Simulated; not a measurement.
# SiH₃O₄−: a spread of methods and bases

Aim: run SiH₃O₄− under a spread of inputs, and see what each costs and gives.

Program: an electronic-structure code, Gaussian basis. Level of theory: the settings change from run to run. These are calculated values, not measurements.

## 1. The molecule

The geometry comes from an earlier relaxation with PBE0-D4 in a triple-zeta def2 set; it is a stationary point, not always the lowest conformer.

SMILES `[O-][Si](O)(O)O`, 8 atoms, charge -1, spin multiplicity 1.

Atoms are counted from 1 here; the program's logs count them from 0.

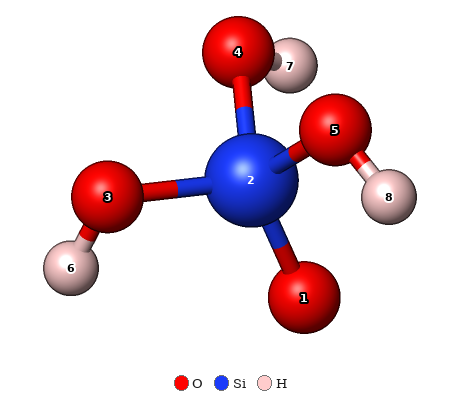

The geometry (oxygen red, silicon blue, hydrogen pink); atoms are numbered from 1 in the order of the file.

## 2. CAM-B3LYP/def2-mTZVPP

Set apart from the defaults: density fitting with cc-pVTZ-jkfit, D3(BJ) with three-body dispersion, high accuracy.

Input file in.yaml:

```yaml
crystal:
  periodic: [false, false, false]
  atoms:
    - {symbol: O, position_ang: [-1.413526, 0.197759, 0.825050]}
    - {symbol: Si, position_ang: [-0.077975, 0.010881, 0.045630]}
    - {symbol: O, position_ang: [1.319282, 0.127537, 0.978782]}
    - {symbol: O, position_ang: [0.191906, 1.122101, -1.190952]}
    - {symbol: O, position_ang: [0.099014, -1.475058, -0.727304]}
    - {symbol: H, position_ang: [1.074096, 0.563758, 1.796605]}
    - {symbol: H, position_ang: [-0.653713, 1.525839, -1.393852]}
    - {symbol: H, position_ang: [-0.539094, -2.072826, -0.333940]}
basis:
  gaussian: {orbitals: def2-mTZVPP, fitting: {mean_field: cc-pVTZ-jkfit}}
total_charge: -1
hamiltonian: {xc: {name: CAM-B3LYP}, dispersion: d3bjatm}
accuracy: high
output: {forces: true}
```

The run is started by

```
$ dft run in.yaml --threads 2 --pin off --events-out ev --progress --plain --max-ram 32768MiB --backend cpu
```

What it wrote:

```text
Functional definition: CAM-B3LYP
  name "CAM-B3LYP"
  cite "Yanai, Tew & Handy, Chem. Phys. Lett. 393, 51 (2004) doi:10.1016/j.cplett.2004.06.011"
  cite "Iikura, Tsuneda, Yanai & Hirao, J. Chem. Phys. 115, 3540 (2001) doi:10.1063/1.1383587"
  cite "Becke, Phys. Rev. A 38, 3098 (1988) doi:10.1103/PhysRevA.38.3098"
  cite "Lee, Yang & Parr, Phys. Rev. B 37, 785 (1988) doi:10.1103/PhysRevB.37.785"
  cite "Vosko, Wilk & Nusair, Can. J. Phys. 58, 1200 (1980) doi:10.1139/p80-159"
  parameter alpha = 0.19
  parameter beta = 0.46
  parameter omega = 0.33/bohr
  parameter ac = 0.81
  # Exact exchange under (alpha + beta erf(omega r))/r, Becke's under what is left of 1/r.
  exchange = (1 - alpha - beta)*b88_x + beta*b88_x_sr(omega) + alpha*exact_x + beta*exact_x_lr(omega)
  correlation = (1 - ac)*vwn5_c + ac*lyp_c
527 factors; integrals over basis functions are off by at most 2.2e-1 eV
527 factors; integrals over basis functions are off by at most 2.0e-5 eV
mean field evaluation 1: about -16115.1740 eV, gradient 6.7e1 eV
mean field evaluation 2: about -16108.3658 eV, gradient 9.3e1 eV
mean field evaluation 4: about -16122.4259 eV, gradient 3.3e0 eV
mean field evaluation 8: about -16122.4418 eV, gradient 2.0e-2 eV
mean field evaluation 16: about -16122.4418 eV, gradient 1.3e-6 eV
mean field -16122.44180280 eV, -592.4888080694 hartree, gradient 4.4e-8 eV, S^2 0.000000; 0 other end points of the search recorded, 0 dependent functions left out
the calculation of the forces begins
reference -16122.44182155 eV, -592.4888087583 hartree; 25, 25 occupied and 113, 113 virtual orbitals, 527 factors
Total energy: -16122.55056520 eV, -592.4928050139 hartree
Atom 0 at    -1.413526     0.197759     0.825050 Å, force     0.085379    -0.011905    -0.049590 eV/Å
Atom 1 at    -0.077975     0.010881     0.045630 Å, force    -0.103582     0.014462     0.060135 eV/Å
Atom 2 at     1.319282     0.127537     0.978782 Å, force     0.012086    -0.004832    -0.013069 eV/Å
Atom 3 at     0.191906     1.122101    -1.190952 Å, force     0.017204    -0.005464    -0.004345 eV/Å
Atom 4 at     0.099014    -1.475058    -0.727304 Å, force     0.015942     0.003914    -0.008894 eV/Å
Atom 5 at     1.074096     0.563758     1.796605 Å, force     0.037183     0.025759     0.078546 eV/Å
Atom 6 at    -0.653713     1.525839    -1.393852 Å, force    -0.035088     0.063473    -0.054394 eV/Å
Atom 7 at    -0.539094    -2.072826    -0.333940 Å, force    -0.029125    -0.085408    -0.008389 eV/Å
Dipole moment:     0.122222    -0.017007    -0.071473 e Å
```

Wall time 7 s (2 threads, shared host).

Largest force 0.121 eV/Å.

## 3. r2SCANh/6-31G*

Changes to in.yaml since step 2:

```diff
@@ -12,6 +12,4 @@
 basis:
-  gaussian: {orbitals: def2-mTZVPP, fitting: {mean_field: cc-pVTZ-jkfit}}
+  gaussian: {orbitals: "6-31G*"}
 total_charge: -1
-hamiltonian: {xc: {name: CAM-B3LYP}, dispersion: d3bjatm}
-accuracy: high
-output: {forces: true}
+hamiltonian: {xc: {name: r2SCANh}}
```

Same command.

What it wrote:

```text
Functional definition: r2SCANh
  name "r2SCANh"
  cite "Bursch, Neugebauer, Ehlert & Grimme, J. Chem. Phys. 156, 134105 (2022) doi:10.1063/5.0086040"
  cite "Furness, Kaplan, Ning, Perdew & Sun, J. Phys. Chem. Lett. 11, 8208 (2020) doi:10.1021/acs.jpclett.0c02405"
  cite "Furness, Kaplan, Ning, Perdew & Sun, J. Phys. Chem. Lett. 11, 9248 (2020) doi:10.1021/acs.jpclett.0c03077"
  parent r2scan
  parameter a = 0.1
  parameter k0 = 0.174
  parameter k1 = 0.065
  parameter a1 = 4.9479
  exchange = (1 - a)*r2scan_x(k0 = k0, k1 = k1, a1 = a1) + a*exact_x
  correlation = r2scan_c
761 factors; integrals over basis functions are off by at most 8.6e-4 eV
mean field evaluation 1: about -16107.2704 eV, gradient 6.3e1 eV
mean field evaluation 2: about -16094.1000 eV, gradient 1.0e2 eV
mean field evaluation 4: about -16113.9148 eV, gradient 2.7e0 eV
mean field evaluation 8: about -16114.0336 eV, gradient 1.1e-1 eV
mean field evaluation 16: about -16114.0336 eV, gradient 4.4e-5 eV
mean field -16114.03359149 eV, -592.1798120029 hartree, gradient 4.4e-5 eV, S^2 0.000000; 0 other end points of the search recorded, 0 dependent functions left out
reference -16114.03360038 eV, -592.1798123297 hartree; 25, 25 occupied and 60, 60 virtual orbitals, 761 factors
Total energy: -16114.03360038 eV, -592.1798123297 hartree
```

Wall time 3.2 s (2 threads, shared host).

## 4. r2SCAN/def2-SVP

Set apart from the defaults: atoms shaken by 0.15 Å, D4 dispersion, high accuracy, the search for lower states set to full.

Input file in.yaml:

```yaml
crystal:
  periodic: [false, false, false]
  atoms:
    - {symbol: O, position_ang: [-1.522283, 0.347434, 0.836398]}
    - {symbol: Si, position_ang: [-0.448669, 0.082466, 0.078829]}
    - {symbol: O, position_ang: [1.105736, -0.044223, 1.107697]}
    - {symbol: O, position_ang: [0.013428, 0.913617, -1.028269]}
    - {symbol: O, position_ang: [0.320063, -1.391693, -0.730261]}
    - {symbol: H, position_ang: [0.924780, 0.514620, 1.590212]}
    - {symbol: H, position_ang: [-0.794825, 1.619418, -1.091386]}
    - {symbol: H, position_ang: [-0.575259, -1.928696, -0.271512]}
basis:
  gaussian: {orbitals: def2-SVP}
total_charge: -1
hamiltonian: {xc: {name: r2SCAN}, dispersion: d4}
accuracy: high
scf: {lower_state_search: full}
output: {forces: true}
```

Same command.

What it wrote:

```text
Functional definition: r2SCAN
  name "r2SCAN"
  cite "Furness, Kaplan, Ning, Perdew & Sun, J. Phys. Chem. Lett. 11, 8208 (2020) doi:10.1021/acs.jpclett.0c02405"
  cite "Furness, Kaplan, Ning, Perdew & Sun, J. Phys. Chem. Lett. 11, 9248 (2020) doi:10.1021/acs.jpclett.0c03077"
  parent r2scan
  parameter k0 = 0.174
  parameter k1 = 0.065
  parameter a1 = 4.9479
  exchange = r2scan_x(k0 = k0, k1 = k1, a1 = a1)
  correlation = r2scan_c
1914 factors; integrals over basis functions are off by at most 3.7e-9 eV
mean field evaluation 1: about -16089.7572 eV, gradient 7.3e1 eV
mean field evaluation 2: about -16089.7610 eV, gradient 7.4e1 eV
mean field evaluation 4: about -16098.8782 eV, gradient 1.2e1 eV
mean field evaluation 8: about -16099.1343 eV, gradient 3.9e-1 eV
mean field evaluation 16: about -16099.1345 eV, gradient 7.7e-6 eV
mean field -16099.13454270 eV, -591.6322820589 hartree, gradient 2.2e-8 eV, S^2 0.000000; 0 other end points of the search recorded, 0 dependent functions left out
the calculation of the forces begins
reference -16099.13454337 eV, -591.6322820834 hartree; 25, 25 occupied and 64, 64 virtual orbitals, 1914 factors
Total energy: -16099.17704972 eV, -591.6338441631 hartree
Atom 0 at    -1.522283     0.347434     0.836398 Å, force   -16.893719     3.479615    10.762557 eV/Å
Atom 1 at    -0.448669     0.082466     0.078829 Å, force    18.710182   -12.596841    -2.143586 eV/Å
Atom 2 at     1.105736    -0.044223     1.107697 Å, force     3.269570   -15.612646   -14.726643 eV/Å
Atom 3 at     0.013428     0.913617    -1.028269 Å, force    -0.619075    10.719336    -9.353971 eV/Å
Atom 4 at     0.320063    -1.391693    -0.730261 Å, force    -6.414283    -2.067590     2.381729 eV/Å
Atom 5 at     0.924780     0.514620     1.590212 Å, force    -4.795041    16.906740    15.276020 eV/Å
Atom 6 at    -0.794825     1.619418    -1.091386 Å, force     3.011238    -1.900977    -0.188978 eV/Å
Atom 7 at    -0.575259    -1.928696    -0.271512 Å, force     3.731129     1.072362    -2.007127 eV/Å
Dipole moment:    -0.459509     0.448562    -0.203205 e Å
```

Wall time 9 s (2 threads, shared host).

Largest force 23.285 eV/Å.

## 5. SPW92/ANO-RCC-VTZP

Options: density fitting with def2-universal-jkfit, the search for lower states set to light.

Input file in.yaml:

```yaml
crystal:
  periodic: [false, false, false]
  atoms:
    - {symbol: O, position_ang: [-1.413526, 0.197759, 0.825050]}
    - {symbol: Si, position_ang: [-0.077975, 0.010881, 0.045630]}
    - {symbol: O, position_ang: [1.319282, 0.127537, 0.978782]}
    - {symbol: O, position_ang: [0.191906, 1.122101, -1.190952]}
    - {symbol: O, position_ang: [0.099014, -1.475058, -0.727304]}
    - {symbol: H, position_ang: [1.074096, 0.563758, 1.796605]}
    - {symbol: H, position_ang: [-0.653713, 1.525839, -1.393852]}
    - {symbol: H, position_ang: [-0.539094, -2.072826, -0.333940]}
basis:
  gaussian: {orbitals: ANO-RCC-VTZP, fitting: {mean_field: def2-universal-jkfit}}
total_charge: -1
hamiltonian: {xc: {name: SPW92}}
scf: {lower_state_search: light}
```

The command is unchanged.

What it wrote:

```text
Functional definition: SPW92
  name "SPW92"
  cite "Dirac, Proc. Camb. Phil. Soc. 26, 376 (1930) doi:10.1017/S0305004100016108"
  cite "Slater, Phys. Rev. 81, 385 (1951) doi:10.1103/PhysRev.81.385"
  cite "Perdew & Wang, Phys. Rev. B 45, 13244 (1992) doi:10.1103/PhysRevB.45.13244"
  exchange = slater_x
  correlation = pw_c
490 factors; integrals over basis functions are off by at most 4.7e-1 eV
mean field evaluation 1: about -16047.7610 eV, gradient 7.9e1 eV
mean field evaluation 2: about -15915.6968 eV, gradient 2.1e2 eV
mean field evaluation 4: about -16056.9748 eV, gradient 1.8e1 eV
mean field evaluation 8: about -16057.9318 eV, gradient 3.4e-1 eV
mean field evaluation 16: about -16057.9295 eV, gradient 7.1e-5 eV
mean field -16057.92948019 eV, -590.1180239414 hartree, gradient 7.1e-5 eV, S^2 0.000000; 0 other end points of the search recorded, 0 dependent functions left out
reference -16057.92954281 eV, -590.1180262427 hartree; 25, 25 occupied and 171, 171 virtual orbitals, 490 factors
Total energy: -16057.92954281 eV, -590.1180262427 hartree
Relativity: scalar
```

Wall time 3.9 s (2 threads, shared host).

## 6. SPW92/aug-pcseg-2

Set apart from the defaults: charge 0, multiplicity 2, atoms shaken by 0.03 Å.

Input file in.yaml:

```yaml
crystal:
  periodic: [false, false, false]
  atoms:
    - {symbol: O, position_ang: [-1.393091, 0.209330, 0.849779]}
    - {symbol: Si, position_ang: [-0.056908, -0.056984, 0.012309]}
    - {symbol: O, position_ang: [1.291497, 0.111751, 0.980212]}
    - {symbol: O, position_ang: [0.167704, 1.136413, -1.213743]}
    - {symbol: O, position_ang: [0.111026, -1.467084, -0.744088]}
    - {symbol: H, position_ang: [1.101665, 0.583002, 1.804353]}
    - {symbol: H, position_ang: [-0.690595, 1.539553, -1.447782]}
    - {symbol: H, position_ang: [-0.534257, -2.022104, -0.311063]}
basis:
  gaussian: {orbitals: aug-pcseg-2}
magnetization: {spin_polarized: true, initial_magnetization: 1}
hamiltonian: {xc: {name: SPW92}}
output: {forces: true}
```

The command is unchanged.

What it wrote:

```text
Functional definition: SPW92
  name "SPW92"
  cite "Dirac, Proc. Camb. Phil. Soc. 26, 376 (1930) doi:10.1017/S0305004100016108"
  cite "Slater, Phys. Rev. 81, 385 (1951) doi:10.1103/PhysRev.81.385"
  cite "Perdew & Wang, Phys. Rev. B 45, 13244 (1992) doi:10.1103/PhysRevB.45.13244"
  exchange = slater_x
  correlation = pw_c
1299 factors; their error is unknown
mean field evaluation 1: about -16014.7350 eV, gradient 7.4e1 eV
mean field evaluation 2: about -15930.2408 eV, gradient 1.6e2 eV
mean field evaluation 4: about -16024.0554 eV, gradient 4.0e1 eV
mean field evaluation 8: about -16029.5287 eV, gradient 2.0e1 eV
mean field evaluation 16: about -16031.6843 eV, gradient 1.2e0 eV
mean field evaluation 32: about -16031.6599 eV, gradient 4.5e-5 eV
mean field evaluation 64: about -16031.6299 eV, gradient 3.5e-2 eV
mean field -16031.65985866 eV, -589.1526331563 hartree, gradient 2.6e-6 eV, S^2 0.752512; 8 other end points of the search recorded, 0 dependent functions left out
the calculation of the forces begins
reference -16031.65992237 eV, -589.1526354978 hartree; 25, 24 occupied and 278, 279 virtual orbitals, 1299 factors
Total energy: -16031.65992237 eV, -589.1526354978 hartree
Atom 0 at    -1.393091     0.209330     0.849779 Å, force    -0.362829     0.107743     0.221622 eV/Å
Atom 1 at    -0.056908    -0.056984     0.012309 Å, force     2.713799     2.155081    -1.330095 eV/Å
Atom 2 at     1.291497     0.111751     0.980212 Å, force    -1.183466    -0.307571    -0.245391 eV/Å
Atom 3 at     0.167704     1.136413    -1.213743 Å, force    -1.009517    -1.034125     1.627299 eV/Å
Atom 4 at     0.111026    -1.467084    -0.744088 Å, force     0.037824     0.067484    -0.267878 eV/Å
Atom 5 at     1.101665     0.583002     1.804353 Å, force     0.234966     0.234612     0.227858 eV/Å
Atom 6 at    -0.690595     1.539553    -1.447782 Å, force     0.176237     0.037680    -0.325505 eV/Å
Atom 7 at    -0.534257    -2.022104    -0.311063 Å, force    -0.607014    -1.260904     0.092090 eV/Å
Dipole moment:    -0.291196     0.031460     0.158105 e Å
```

Wall time 58 s (2 threads, shared host); peak memory 1.4 GiB.

Largest force 3.712 eV/Å, dipole 1.60 D, ⟨S²⟩ 0.753.

## 7. r2SCAN/def2-SVPD

Set apart from the defaults: multiplicity 3, coordinates scaled by 0.92, finite nuclei.

Input file in.yaml:

```yaml
crystal:
  periodic: [false, false, false]
  atoms:
    - {symbol: O, position_ang: [-1.300444, 0.181938, 0.759046]}
    - {symbol: Si, position_ang: [-0.071737, 0.010010, 0.041979]}
    - {symbol: O, position_ang: [1.213739, 0.117334, 0.900480]}
    - {symbol: O, position_ang: [0.176554, 1.032333, -1.095676]}
    - {symbol: O, position_ang: [0.091093, -1.357054, -0.669119]}
    - {symbol: H, position_ang: [0.988168, 0.518658, 1.652877]}
    - {symbol: H, position_ang: [-0.601416, 1.403772, -1.282344]}
    - {symbol: H, position_ang: [-0.495967, -1.907000, -0.307225]}
basis:
  gaussian: {orbitals: def2-SVPD, nuclear_model: gaussian}
total_charge: -1
magnetization: {spin_polarized: true, initial_magnetization: 2}
hamiltonian: {xc: {name: r2SCAN}}
output: {forces: true}
```

Same command.

What it wrote:

```text
Functional definition: r2SCAN
  name "r2SCAN"
  cite "Furness, Kaplan, Ning, Perdew & Sun, J. Phys. Chem. Lett. 11, 8208 (2020) doi:10.1021/acs.jpclett.0c02405"
  cite "Furness, Kaplan, Ning, Perdew & Sun, J. Phys. Chem. Lett. 11, 9248 (2020) doi:10.1021/acs.jpclett.0c03077"
  parent r2scan
  parameter k0 = 0.174
  parameter k1 = 0.065
  parameter a1 = 4.9479
  exchange = r2scan_x(k0 = k0, k1 = k1, a1 = a1)
  correlation = r2scan_c
1160 factors; their error is unknown
mean field evaluation 1: about -16093.6868 eV, gradient 4.4e1 eV
mean field evaluation 2: about -16072.9736 eV, gradient 8.3e1 eV
mean field evaluation 4: about -16100.2033 eV, gradient 5.0e0 eV
mean field evaluation 8: about -16100.3360 eV, gradient 4.9e-1 eV
mean field evaluation 16: about -16100.2945 eV, gradient 8.4e-3 eV
mean field evaluation 32: about -16100.2947 eV, gradient 2.7e-5 eV
mean field evaluation 64: about -16100.2947 eV, gradient 1.1e-3 eV
mean field evaluation 96: about -16100.2948 eV, gradient 2.2e-6 eV
mean field evaluation 128: about -16100.2107 eV, gradient 1.9e0 eV
mean field evaluation 160: about -16100.2066 eV, gradient 4.1e0 eV
mean field evaluation 192: about -16100.2940 eV, gradient 5.2e-2 eV
mean field -16100.29475691 eV, -591.6749191447 hartree, gradient 3.1e-8 eV, S^2 2.004355; 16 other end points of the search recorded, 0 dependent functions left out
the calculation of the forces begins
reference -16100.29477447 eV, -591.6749197901 hartree; 26, 24 occupied and 114, 116 virtual orbitals, 1160 factors
Total energy: -16100.29477447 eV, -591.6749197901 hartree
Atom 0 at    -1.300444     0.181938     0.759046 Å, force   -11.753963     1.838950     6.557434 eV/Å
Atom 1 at    -0.071737     0.010010     0.041979 Å, force     8.407388    -1.353008    -4.617529 eV/Å
Atom 2 at     1.213739     0.117334     0.900480 Å, force     5.188961    -2.174938    -1.146043 eV/Å
Atom 3 at     0.176554     1.032333    -1.095676 Å, force     4.602050     1.450760    -1.794367 eV/Å
Atom 4 at     0.091093    -1.357054    -0.669119 Å, force     3.241791    -1.058368    -4.083720 eV/Å
Atom 5 at     0.988168     0.518658     1.652877 Å, force    -0.711450     2.813634     5.457415 eV/Å
Atom 6 at    -0.601416     1.403772    -1.282344 Å, force    -5.204676     3.203392    -2.341406 eV/Å
Atom 7 at    -0.495967    -1.907000    -0.307225 Å, force    -3.770101    -4.720421     1.968216 eV/Å
Dipole moment:     0.160139    -0.037950    -0.036305 e Å
```

Wall time 3 min (2 threads, shared host); peak memory 0.46 GiB.

Largest force 13.584 eV/Å, ⟨S²⟩ 2.004.

## 8. r2SCAN50/def2-SVP

This run has the search for lower states set to light.

Input file in.yaml:

```yaml
crystal:
  periodic: [false, false, false]
  atoms:
    - {symbol: O, position_ang: [-1.413526, 0.197759, 0.825050]}
    - {symbol: Si, position_ang: [-0.077975, 0.010881, 0.045630]}
    - {symbol: O, position_ang: [1.319282, 0.127537, 0.978782]}
    - {symbol: O, position_ang: [0.191906, 1.122101, -1.190952]}
    - {symbol: O, position_ang: [0.099014, -1.475058, -0.727304]}
    - {symbol: H, position_ang: [1.074096, 0.563758, 1.796605]}
    - {symbol: H, position_ang: [-0.653713, 1.525839, -1.393852]}
    - {symbol: H, position_ang: [-0.539094, -2.072826, -0.333940]}
basis:
  gaussian: {orbitals: def2-SVP}
total_charge: -1
hamiltonian: {xc: {name: r2SCAN50}}
scf: {lower_state_search: light}
output: {forces: true}
```

Launched as before.

What it wrote:

```text
Functional definition: r2SCAN50
  name "r2SCAN50"
  cite "Bursch, Neugebauer, Ehlert & Grimme, J. Chem. Phys. 156, 134105 (2022) doi:10.1063/5.0086040"
  cite "Furness, Kaplan, Ning, Perdew & Sun, J. Phys. Chem. Lett. 11, 8208 (2020) doi:10.1021/acs.jpclett.0c02405"
  cite "Furness, Kaplan, Ning, Perdew & Sun, J. Phys. Chem. Lett. 11, 9248 (2020) doi:10.1021/acs.jpclett.0c03077"
  parent r2scan
  parameter a = 0.5
  parameter k0 = 0.174
  parameter k1 = 0.065
  parameter a1 = 4.9479
  exchange = (1 - a)*r2scan_x(k0 = k0, k1 = k1, a1 = a1) + a*exact_x
  correlation = r2scan_c
835 factors; integrals over basis functions are off by at most 4.9e-4 eV
mean field evaluation 1: about -16098.8842 eV, gradient 5.2e1 eV
mean field evaluation 2: about -16098.1244 eV, gradient 5.6e1 eV
mean field evaluation 4: about -16103.6330 eV, gradient 1.8e0 eV
mean field evaluation 8: about -16103.8540 eV, gradient 5.7e-2 eV
mean field evaluation 16: about -16103.8541 eV, gradient 2.6e-5 eV
mean field -16103.85406213 eV, -591.8057211991 hartree, gradient 2.6e-5 eV, S^2 0.000000; 0 other end points of the search recorded, 0 dependent functions left out
the calculation of the forces begins
reference -16103.85406679 eV, -591.8057213703 hartree; 25, 25 occupied and 64, 64 virtual orbitals, 835 factors
Total energy: -16103.85406679 eV, -591.8057213703 hartree
Atom 0 at    -1.413526     0.197759     0.825050 Å, force     0.475943    -0.066622    -0.277548 eV/Å
Atom 1 at    -0.077975     0.010881     0.045630 Å, force    -0.426513     0.059865     0.248602 eV/Å
Atom 2 at     1.319282     0.127537     0.978782 Å, force    -0.114116     0.225638     0.474573 eV/Å
Atom 3 at     0.191906     1.122101    -1.190952 Å, force    -0.457570     0.255034    -0.120940 eV/Å
Atom 4 at     0.099014    -1.475058    -0.727304 Å, force    -0.360730    -0.350273     0.190195 eV/Å
Atom 5 at     1.074096     0.563758     1.796605 Å, force     0.088163    -0.236768    -0.477731 eV/Å
Atom 6 at    -0.653713     1.525839    -1.393852 Å, force     0.450215    -0.259826     0.147861 eV/Å
Atom 7 at    -0.539094    -2.072826    -0.333940 Å, force     0.344609     0.372952    -0.185012 eV/Å
Dipole moment:     0.056390    -0.007785    -0.033078 e Å
```

It took 3.6 s on 2 threads, shared host.

Largest force 0.555 eV/Å.

(Continued in part 2 of 2.)
